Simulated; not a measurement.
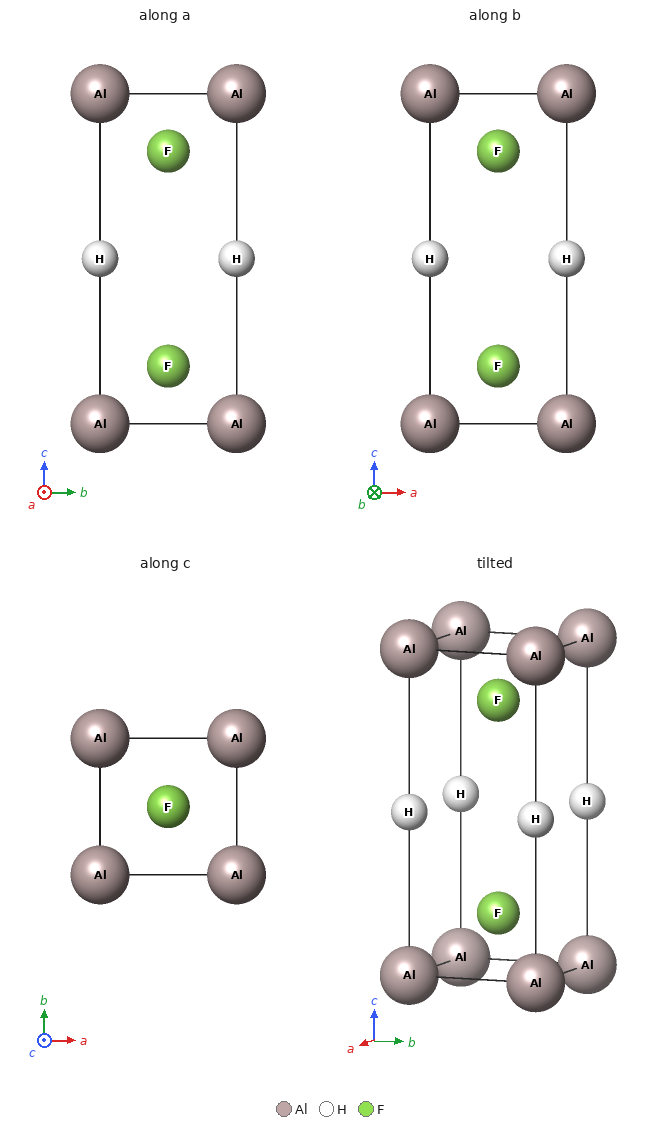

Spheres-only representation of a periodic structure, projected along the a axis, along the b axis, along the c axis and slightly off an axis. The conventional unit cell is outlined; an atom on or near a face, edge or corner is repeated at each equivalent position.

Lattice parameters: a = 2.8101 Å, b = 2.8101 Å, c = 6.7947 Å, α = 90.000°, β = 90.000°, γ = 90.000°.

**Turn the picture into a CIF in P1 with every atom of the cell, with free fractional coordinates to two decimals.**

```cif
data_structure
_symmetry_space_group_name_H-M 'P 1'
_symmetry_Int_Tables_number 1
_cell_length_a 2.8101
_cell_length_b 2.8101
_cell_length_c 6.7947
_cell_angle_alpha 90.000
_cell_angle_beta 90.000
_cell_angle_gamma 90.000
_cell_volume 53.66
loop_
_atom_site_label
_atom_site_type_symbol
_atom_site_fract_x
_atom_site_fract_y
_atom_site_fract_z
_atom_site_occupancy
Al1 Al 0.00 0.00 0.00 1
H1 H 0.00 0.00 0.50 1
F1 F 0.50 0.50 0.17 1
F2 F 0.50 0.50 0.83 1
```

The model was built from a structure type filled with these elements by a generator (whether the compound takes this form wasn't checked). Earlier steps of the study may have refined or changed the cell and positions. It was set up as input for a calculation with the program.

Run time: the PBE cell relaxation behind this (4 atoms in its input) was stopped at its time limit after 6.3 min of wall time on one thread of Intel Xeon Platinum 8488C (Sapphire Rapids), with a peak memory of 0.71 GiB. The command was `dft run input.yaml --threads 1 --pin off --max-ram 2560MiB --backend cpu --events-out ev --progress --plain --runs-dir out`. The host was shared with other jobs. The program was a development build.
